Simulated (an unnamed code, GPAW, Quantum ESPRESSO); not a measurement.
# SrVO3: valence-band photoemission, part 3 of 4

Aim: the valence spectrum of SrVO3 from He I to hard X-rays, and which orbitals make each feature.

unnamed code, Quantum ESPRESSO 7.5 and GPAW 26.7.0; DFT, LDA, plane-wave PAW, default files, scalar-relativistic (the session's first sound run).

So far. Step 2 (The base run): At this lattice the functional leaves a pressure of -10.4 GPa, which narrows the bands against the functional's own equilibrium. The starting moments died away, so the state found is non-magnetic. At the Fermi level the DOS is 1.61 states/eV a cell, and on the broadened curves V 3d holds 80 % of the total there.

## 4. With PBEsol

This step: DFT, PBEsol, plane-wave PAW, default files, scalar-relativistic (unnamed code).

The run is repeated with PBEsol on the same cell, to see how much the levels hang on the functional.

input.yaml

```yaml
crystal:
  lattice:
    - [3.8409, 0.0, 0.0]
    - [0.0, 3.8409, 0.0]
    - [0.0, 0.0, 3.8409]
  atoms:
    - { symbol: Sr, position: [0.5, 0.5, 0.5] }
    - { symbol: V, position: [0.0, 0.0, 0.0], spin: 2.0 }
    - { symbol: O, position: [0.0, 0.0, 0.5] }
    - { symbol: O, position: [0.0, 0.5, 0.0] }
    - { symbol: O, position: [0.5, 0.0, 0.0] }
magnetization:
  spin_polarized: true
kpoints:
  mp_grid: { grid: [6, 6, 6] }
  band_path:
    path:
      - [[0.0, 0.0, 0.0], [0.0, 0.5, 0.0], [0.5, 0.5, 0.0], [0.0, 0.0, 0.0], [0.5, 0.5, 0.5], [0.0, 0.5, 0.0]]
      - [[0.5, 0.5, 0.5], [0.5, 0.5, 0.0]]
    npoints: 15
scf:
  occupations: { method: fermi_dirac, width: 0.02 }
  n_extra_bands: 14
hamiltonian:
  xc: pbesol
  pseudopotentials: { kind: paw }
output:
  forces: true
  stress: true
  dos:
    projected: true
    de: 0.05
    e_range: [-28, 12]
    nscf_kmesh: { grid: [12, 12, 12] }
  fatbands: true
```

Command:

```console
dft run input.yaml --threads 2 --pin off --max-ram 6144MiB --backend cpu --events-out ev --progress --plain --runs-dir out
```

Numbers of over 12 decimals in the logs are rounded to 6 here.

Output:

```text
[...]
Crystal: 5 atoms, lattice volume = 56.663 Å³
Basis set: ecut = 420 eV, 1141 PW (Γ), exchange–correlation on 54×54×54 points (8 copies of the dense FFT grid, shifted against one another)
Bands: 35, of which v1, the nominal top of the filled ones, is band 21 counted from 1 (20 counted from 0)
Symmetry: 48 space group operations
[...]
k-points: 20 of 216
[...]
Starting moments: Σ|m| = 2 μB on 1 of 5 sites
[...]
SCF iter   1: F=—  HF=-8067.999393 eV  |F-HF|=—  |Δ(HF+E_count)|=         —  Δρ=7.06e-2 (↑7.06e-2 ↓4.54e-2)  dr2=1.76e0  dr2_m=1.41e0  M=0.500 μB ∫|m|=0.586 μB  β_m=0.30  ethr=3.10e-3  ⟨swp⟩=6.3  Hψ=6739  notcnv=0  defer=71
[...]
SCF iter  11: F=-8066.679053 eV  HF=-8066.679053 eV  |F-HF|=1.61e-9  |Δ(HF+E_count)|=   3.08e-9  Δρ=8.77e-7 (↑8.77e-7 ↓8.61e-7)  dr2=1.87e-9  dr2_m=1.54e-12  M=0.499 μB ∫|m|=0.525 μB  ethr=8.64e-11  ⟨swp⟩=9.4  Hψ=7127  notcnv=0
SCF 1 converged in 11 iterations: F = -8066.679053 eV  dr2 = 1.87e-9
[...]
SCF converged after 11 iterations
Magnetization: 0.4990 μB (20.7495 up, 20.2505 down)
Absolute magnetization: 0.5260 μB (∫|ρ↑−ρ↓|, with the PAW one-centre terms)
[...]
Per-site moments (μB) at R_I (Å): [(0.00103475, 1.120320), (0.376463, 0.792185625), (-0.00304692, 0.792185625), (-0.00304692, 0.792185625), (-0.00304692, 0.792185625)]
Free energy (F): -8066.679053 eV
[...]
Internal energy: -8066.676017 eV  (E = F + TS)
E sigma→0 (E₀):  -8066.677535 eV
Entropy (-TS):   -0.003036 eV (-0.607 meV/atom)
Fermi energy:    12.312529 eV
[...]
--- Stress (GPa, compression-positive) ---
       -4.293543       0.000000       0.000000
        0.000000      -4.293543       0.000000
       -0.000000       0.000000      -4.293543
  P = ⅓ Tr σ = -4.2935 GPa (-42.935 kbar)
--- Band table (eV; the first three rows and the last of 40) ---
  k-point 0 ↑: bands = [... 17 lower, 9.9671, 9.9671, 9.9671, 11.1492, 11.1492, 11.1492, 13.5375, 13.5375, ... 10 higher]
  k-point 1 ↑: bands = [... 17 lower, 9.1641, 9.7661, 9.7661, 11.1778, 11.8286, 11.8286, 13.5435, 14.3557, ... 10 higher]
  k-point 2 ↑: bands = [... 17 lower, 8.4187, 9.5817, 9.5817, 11.2363, 12.7591, 12.7591, 13.5514, 15.4416, ... 10 higher]
  k-point 19 ↓: bands = [... 17 lower, 10.3458, 10.3458, 10.3458, 14.1881, 14.1881, 14.1881, 17.5613, 17.5613, ... 10 higher]
```

Elapsed: 29 s, on 2 threads of Arm Neoverse N1, shared host; peak memory 0.42 GiB; 58 s of CPU time.

This step gave:

```yaml
free_energy: -8066.6791 eV
energy_at_zero_smearing: -8066.6775 eV
smearing_term_ts: 0.003036 eV
fermi_energy: 12.31 eV
magnetization: 0.4990 μB
absolute_magnetization: 0.5260 μB
site_moments: 0.001035, 0.3765, -0.003047, -0.003047, -0.003047 μB
symmetry_operations: 48
pressure: -4.294 GPa
share_of_occupied_states_in_no_projected_shell: 0.0102 of the occupied states in the window
dos_at_the_fermi_level: 1.713 states/eV/cell
```

The electronic bands at the labelled points (eV, zero at the Fermi level; # counts the bands kept):

| point | up #10 | up #11 | up #12 | up #13 | down #10 | down #11 | down #12 | down #13 |
| --- | --- | --- | --- | --- | --- | --- | --- | --- |
| Γ | -1.22 | -1.22 | -1.22 | 1.17 | -0.71 | -0.71 | -0.71 | 1.46 |
| X | -1.10 | 0.79 | 0.79 | 1.19 | -0.57 | 1.23 | 1.23 | 1.48 |
| M | 0.76 | 0.76 | 1.10 | 2.21 | 1.22 | 1.22 | 1.59 | 2.48 |
| Γ | -1.22 | -1.22 | -1.22 | 1.17 | -0.71 | -0.71 | -0.71 | 1.46 |
| R | 1.34 | 1.34 | 1.34 | 5.17 | 1.82 | 1.82 | 1.82 | 5.20 |
| X | -1.10 | 0.79 | 0.79 | 1.19 | -0.57 | 1.23 | 1.23 | 1.48 |
| jump to R | 1.34 | 1.34 | 1.34 | 5.17 | 1.82 | 1.82 | 1.82 | 5.20 |
| M | 0.76 | 0.76 | 1.10 | 2.21 | 1.22 | 1.22 | 1.59 | 2.48 |

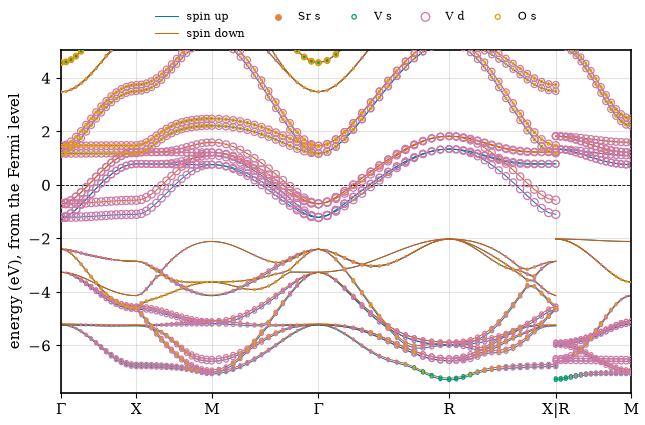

Electronic bands along the path; the two colours are the two spins; dots are coloured as in the legend, and their area grows with the weight.

The DOS has structure finer than the step of the table below, so its rows give means over 2 eV, whole bins alone (the curve runs from -21.3 to 12.0 eV). Peaks (eV: height): total -18.4: 17.9, -16.3: 16.8, -5.2: 9.26, 7.2: 6.25; O 2p -5.2: 7.72, -4.0: 2.70, -3.1: 5.68, 0.8: 1.30; V 3d -18.4: 1.37, -6.4: 1.11, 0.8: 4.04, 1.2: 3.78; V 4p* 6.2: 1.95, 6.5: 1.79, 7.2: 2.87, 11.6: 0.485; Sr 4d* 6.2: 1.95, 6.5: 1.78, 7.2: 2.87, 11.6: 0.485.

* holds the states left over by the projection beside any projected weight of its own, shared among the starred shells. The DOS by E, zero at the Fermi level; means over each step; 7 of 10 lines; values in states/eV/cell:

| E (eV) | total | O 2p | V 3d | V 4p* | Sr 4d* | Sr 5s | Sr 5p |
| --- | --- | --- | --- | --- | --- | --- | --- |
| -20 | 0.858 | 0.00598 | 0.0171 | 0.00363 | 0 | 0.0481 | 0 |
| -18 | 2.14 | 0.0149 | 0.115 | 0.0187 | 0 | 0.0298 | 0 |
| -16 | 3.00 | 0.0482 | 0.0139 | 0.00118 | 0 | 6.0e-4 | 0 |
| -14 | 0 | 0 | 0 | 0 | 0 | 0 | 0 |
| -12 | 0 | 0 | 0 | 0 | 0 | 0 | 0 |
| -10 | 0 | 0 | 0 | 0 | 0 | 0 | 0 |
| -8 | 0.0588 | 0.0469 | 0.00502 | 1.6e-4 | 8.6e-5 | 1.2e-4 | 1.3e-5 |
| -6 | 4.45 | 3.34 | 0.850 | 0.0586 | 0.0311 | 0.0520 | 0.0461 |
| -4 | 3.11 | 2.69 | 0.269 | 0.0408 | 0.0326 | 0.0257 | 0.0201 |
| -2 | 1.39 | 1.31 | 0.0463 | 0.0134 | 0.0120 | 0.00189 | 0.00370 |
| 0 | 2.05 | 0.407 | 1.59 | 0.0210 | 0.0210 | 0.0130 | 5.0e-4 |
| 2 | 1.75 | 0.306 | 1.29 | 0.0257 | 0.0245 | 0.0133 | 4.1e-4 |
| 4 | 1.25 | 0.292 | 0.602 | 0.144 | 0.142 | 0.0101 | 6.0e-4 |
| 6 | 3.17 | 0.202 | 0.153 | 1.17 | 1.17 | 0.257 | 0.00468 |
| 8 | 2.25 | 0.0875 | 0.00574 | 0.977 | 0.977 | 0.141 | 0.00249 |
| 10 | 0.722 | 0.0419 | 0.00118 | 0.163 | 0.163 | 0.307 | 0.00109 |

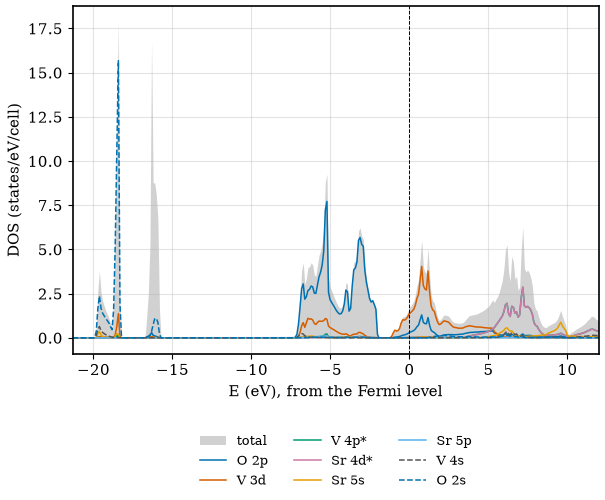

DOS, plotted against E.

Maxima picked by a test of local sharpness, so broad peaks and shoulders can be missing; peaks within 0.45 eV of a curve's cut are left out. Valence peaks, by row:

| photon energy (eV) | binding energy (eV) | height (% of the maximum within 13 eV) | main shell | its share (%) |
| --- | --- | --- | --- | --- |
| 21.2 | 5.4 | 98.03 | O 2p | 87.62 |
| 21.2 | 3.1 | 100 | O 2p | 95.67 |
| 21.2 | 0.25 | 18.09 | V 3d | 67.58 |
| 60 | 18.55 | 21.89 | O 2s | 80.36 |
| 60 | 16.3 | 12.42 | Sr 4p | 49.86 |
| 60 | 5.4 | 100 | O 2p | 78.73 |
| 60 | 3.1 | 94.39 | O 2p | 92.9 |
| 60 | 0.25 | 28.28 | V 3d | 81.3 |
| 900 | 18.5 | 391.8 | O 2s | 75.61 |
| 900 | 16.25 | 613.9 | Sr 4p | 87.73 |
| 900 | 5.4 | 100 | O 2p | 56.83 |
| 900 | 3.15 | 84.58 | O 2p | 74.7 |
| 900 | 0.25 | 39.59 | V 3d | 82.74 |
| 1487 | 18.5 | 648.3 | O 2s | 70.28 |
| 1487 | 16.2 | 1229 | Sr 4p | 90.75 |
| 1487 | 5.45 | 100 | O 2p | 51.33 |
| 1487 | 3.15 | 85.22 | O 2p | 67.57 |
| 1487 | 0.25 | 36.83 | V 3d | 76.08 |
| 5415 | 18.45 | 687 | O 2s | 60.52 |
| 5415 | 16.2 | 1646 | Sr 4p | 93.64 |
| 5415 | 6.4 | 46.18 | Sr 4p | 21.9 |
| 5415 | 3.25 | 36 | O 2p | 36.82 |
| 5415 | 0.25 | 11.68 | V 3d | 39.78 |

Spectra as before, but with a recipe of its own (widths, and in some runs the light), which changes peak heights and what is resolved: Gaussian 0.3 eV, Lorentzian 0.2 eV plus 0.08 times the binding energy, unpolarised light, analyser at 90°, Fermi edge at 300 K; some photon energies differ too.

Side by side:

| quantity | this run | base run | difference |
| --- | --- | --- | --- |
| DOS at the Fermi level (states/eV/cell) | 1.7126 | 1.6113 | 0.101 |

## 5. The same cell in Quantum ESPRESSO

This step: DFT, LDA, plane waves, ultrasoft GBRV pseudopotentials, scalar-relativistic (Quantum ESPRESSO 7.5).

The main run's cell is run in Quantum ESPRESSO, with other potentials, to see which digits hang on the program.

scf.in

```
&control
  calculation = 'scf'
  prefix = 'pes'
  outdir = './tmp'
  pseudo_dir = './pp'
  tprnfor = .true.
  tstress = .true.
/
&system
  ibrav = 0
  nat = 5
  ntyp = 3
  ecutwfc = 40.0
  ecutrho = 200.0
  occupations = 'smearing'
  nbnd = 35
  smearing = 'fd'
  degauss = 0.00147
  nspin = 2
  starting_magnetization(2) = 0.154
/
&electrons
  conv_thr = 5e-09
  mixing_beta = 0.3
  electron_maxstep = 120
/
ATOMIC_SPECIES
Sr 87.6200 sr_lda_v1.uspp.F.UPF
V 50.9415 v_lda_v1.4.uspp.F.UPF
O 15.9990 o_lda_v1.2.uspp.F.UPF
CELL_PARAMETERS angstrom
 3.840900000 0.000000000 0.000000000
 0.000000000 3.840900000 0.000000000
 0.000000000 0.000000000 3.840900000
ATOMIC_POSITIONS crystal
Sr 0.500000000 0.500000000 0.500000000
V 0.000000000 0.000000000 0.000000000
O 0.000000000 0.000000000 0.500000000
O 0.000000000 0.500000000 0.000000000
O 0.500000000 0.000000000 0.000000000
K_POINTS automatic
6 6 6 0 0 0
```

Command:

```console
OMP_NUM_THREADS=1 mpirun -n 2 pw.x -nk 2 -in scf.in > scf.out
```

Output:

```text
Program PWSCF v.7.5 starts

     This program is part of the open-source Quantum ESPRESSO suite
     for quantum simulation of materials; please cite
         "P. Giannozzi et al., J. Phys.:Condens. Matter 21 395502 (2009);
         "P. Giannozzi et al., J. Phys.:Condens. Matter 29 465901 (2017);
         "P. Giannozzi et al., J. Chem. Phys. 152 154105 (2020);
          URL
     in publications or presentations arising from this work. More details at

     Parallel version (MPI & OpenMP), running on       2 processor cores
     Number of MPI processes:                 2
     Threads/MPI process:                     1

     MPI processes distributed on     1 nodes
     31924 MiB available memory on the printing compute node when the environment starts

     Current dimensions of program PWSCF are:
     Max number of different atomic species (ntypx) = 10
     Max number of k-points (npk) =  40000
     Max angular momentum in pseudopotentials (lmaxx) =  4
     Message from routine setup:
     using ibrav=0 with symmetry is DISCOURAGED, use correct ibrav instead

     K-points division:     npool     =       2
     Subspace diagonalization in iterative solution of the eigenvalue problem:
     a serial algorithm will be used

     G-vector sticks info
     --------------------
     sticks:   dense  smooth     PW     G-vecs:    dense   smooth      PW
     Sum         845     673    213                18277    13133    2301

     Using Slab Decomposition

     bravais-lattice index     =            0
     lattice parameter (alat)  =       7.2582  a.u.
     unit-cell volume          =     382.3804 (a.u.)^3
     number of atoms/cell      =            5
     number of atomic types    =            3
     number of electrons       =        41.00
     number of Kohn-Sham states=           35
     kinetic-energy cutoff     =      40.0000  Ry
     charge density cutoff     =     200.0000  Ry
     scf convergence threshold =      5.0E-09
     mixing beta               =       0.3000
     number of iterations used =            8  plain     mixing
     Exchange-correlation= SLA  PZ   NOGX NOGC
                           (   1   1   0   0   0   0   0)

     celldm(1)=   7.258249  celldm(2)=   0.000000  celldm(3)=   0.000000
     celldm(4)=   0.000000  celldm(5)=   0.000000  celldm(6)=   0.000000

     crystal axes: (cart. coord. in units of alat)
               a(1) = (   1.000000   0.000000   0.000000 )
               a(2) = (   0.000000   1.000000   0.000000 )
               a(3) = (   0.000000   0.000000   1.000000 )

     reciprocal axes: (cart. coord. in units 2 pi/alat)
               b(1) = (  1.000000  0.000000  0.000000 )
               b(2) = (  0.000000  1.000000  0.000000 )
               b(3) = (  0.000000  0.000000  1.000000 )

     PseudoPot. # 1 for Sr read from file:
[...]

     Self-consistent Calculation

     iteration #  1     ecut=    40.00 Ry     beta= 0.30
     Davidson diagonalization with overlap
     ethr =  1.00E-02,  avg # of iterations =  5.0

     negative rho (up, down):  3.105E-02 3.123E-02

     total energy              =    -312.38538731 Ry
     estimated scf accuracy    <       1.84402366 Ry

     total magnetization       =     1.00 Bohr mag/cell
     absolute magnetization    =     1.07 Bohr mag/cell

     iteration #  2     ecut=    40.00 Ry     beta= 0.30
     Davidson diagonalization with overlap
     ethr =  4.50E-03,  avg # of iterations =  1.8

     negative rho (up, down):  3.109E-02 3.147E-02

     total energy              =    -312.68204422 Ry
     estimated scf accuracy    <       0.49282330 Ry

     total magnetization       =     0.82 Bohr mag/cell
     absolute magnetization    =     1.06 Bohr mag/cell

     iteration #  3     ecut=    40.00 Ry     beta= 0.30
     Davidson diagonalization with overlap
     ethr =  1.20E-03,  avg # of iterations =  1.4

[...]
total energy              =    -312.76889397 Ry
     estimated scf accuracy    <       0.08303659 Ry

     total magnetization       =     0.83 Bohr mag/cell
     absolute magnetization    =     0.95 Bohr mag/cell

[...]
iteration # 98     ecut=    40.00 Ry     beta= 0.30
[...]
iteration # 99     ecut=    40.00 Ry     beta= 0.30
[...]
iteration #100     ecut=    40.00 Ry     beta= 0.30
[...]
iteration #101     ecut=    40.00 Ry     beta= 0.30
[...]
iteration #102     ecut=    40.00 Ry     beta= 0.30
[...]
iteration #119     ecut=    40.00 Ry     beta= 0.30
     Davidson diagonalization with overlap
     ethr =  4.13E-08,  avg # of iterations =  1.0

     negative rho (up, down):  3.229E-02 3.277E-02

     total energy              =    -312.78421249 Ry
     estimated scf accuracy    <       0.00002106 Ry

     total magnetization       =     0.43 Bohr mag/cell
     absolute magnetization    =     0.45 Bohr mag/cell

     iteration #120     ecut=    40.00 Ry     beta= 0.30
     Davidson diagonalization with overlap
     ethr =  4.13E-08,  avg # of iterations =  1.0

     negative rho (up, down):  3.229E-02 3.277E-02

     total energy              =    -312.78421967 Ry
     estimated scf accuracy    <       0.00002255 Ry

     total magnetization       =     0.43 Bohr mag/cell
     absolute magnetization    =     0.45 Bohr mag/cell

     End of self-consistent calculation

     convergence NOT achieved after 120 iterations: stopping

     XML data file, charge density

     Called by init_run:

     Called by electrons:

     Called by c_bands:

     Called by *egterg:

     Called by h_psi:

     General routines

     Parallel routines

=------------------------------------------------------------------------------=
   JOB DONE.
=------------------------------------------------------------------------------=
```

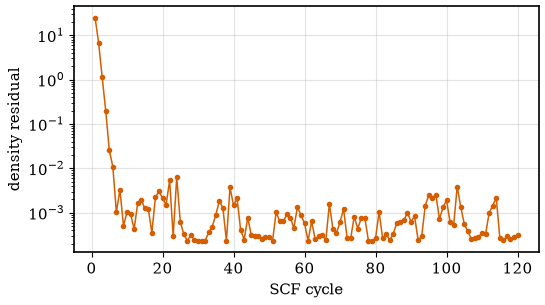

Residual by cycle in this run.

No converged result was reached; the numbers in the log don't describe the system.

After 120 cycles the residual stands at 3.1e-4, against 2.3e-4 at cycle 61 and a least value of 2.3e-4. The cap of 120 cycles in the input ended the loop.

(Part 3 of 4 ends here.)

[Logs are printed without paths, hosts, clocks, repeated set-up lines and the standing remarks that a program may print on its own settings, such as how far it seeks lower states.]

[Hosts, paths, dates, database ids (printed as entryN), source tags and the programs' standing remarks are cut or masked in the printed files.]

[Maps of the electrostatic potential energy from the unnamed code leave out the sawtooth potential of an applied field or a dipole correction, so their vacuum need not be flat; work functions include it.]

[Peak lists hold at most the 14 tallest peaks of each spectrum; further lines can be left out.]
